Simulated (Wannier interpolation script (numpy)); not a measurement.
# GaFe₃: anomalous Hall effect against filling

GaFe₃, cubic, space group Fm3̄m (No. 225); a = 5.783 Å. The ferromagnetic state has a spin moment of 6.60 μB a primitive cell. PBE with spin–orbit coupling in Quantum ESPRESSO, Wannier interpolation from 4 × 4 × 4 to 76 × 76 × 76 k-points, with Fermi occupations at 300 K. Moments lie along a cube edge. Positive values count along the magnetisation (the majority spins point the other way).

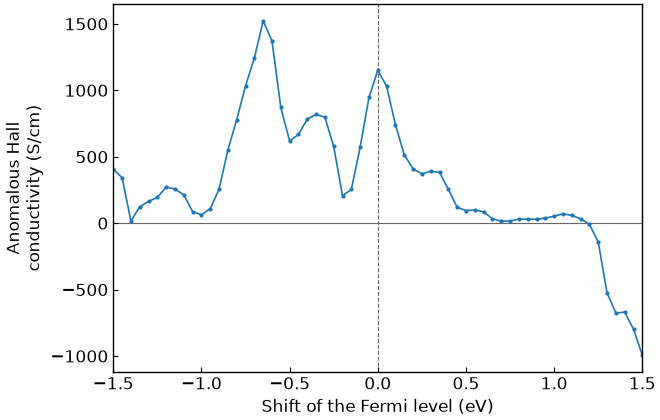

## Questions

1. What anomalous Hall conductivity does the plot give for the neutral crystal?
2. Does the sign change within the plot, and where?
3. Would a small change of filling matter?

## Answers

1. 1150 S/cm.
2. Yes, at about +1.20 eV.
3. Yes: within ±0.1 eV the value runs from 572 to 1150 S/cm.

Other potentials or Wannier functions can move such values by a tenth or more. Small kinks in the curve can come from the finite mesh. The shift moves the filling alone; the bands stay those of the pure crystal. The sum holds the intrinsic contribution only, without scattering.

Values given without a source come from calculations.

Measured cost of this study's runs, whether or not they are used above (PBE, spin-orbit, GaFe3, 4 atoms, cutoff 925.2 eV), on shared hosts:

| program | run | k-mesh | hardware | wall time |
| --- | --- | --- | --- | --- |
| Quantum ESPRESSO's pw.x | SCF | 5×5×5 | 8 MPI ranks of Arm Neoverse V2 | 75 s |
| Quantum ESPRESSO's pw.x | states at fixed density | 4×4×4 | 8 MPI ranks of Arm Neoverse V2 | 3 min |
| Wannier interpolation script | sums over meshes up to 76×76×76 | 4×4×4 | 8 threads of Arm Neoverse V2 | 2.7 min |

Each time is that of one step. Some steps read the files of earlier runs, which need not all be listed here.
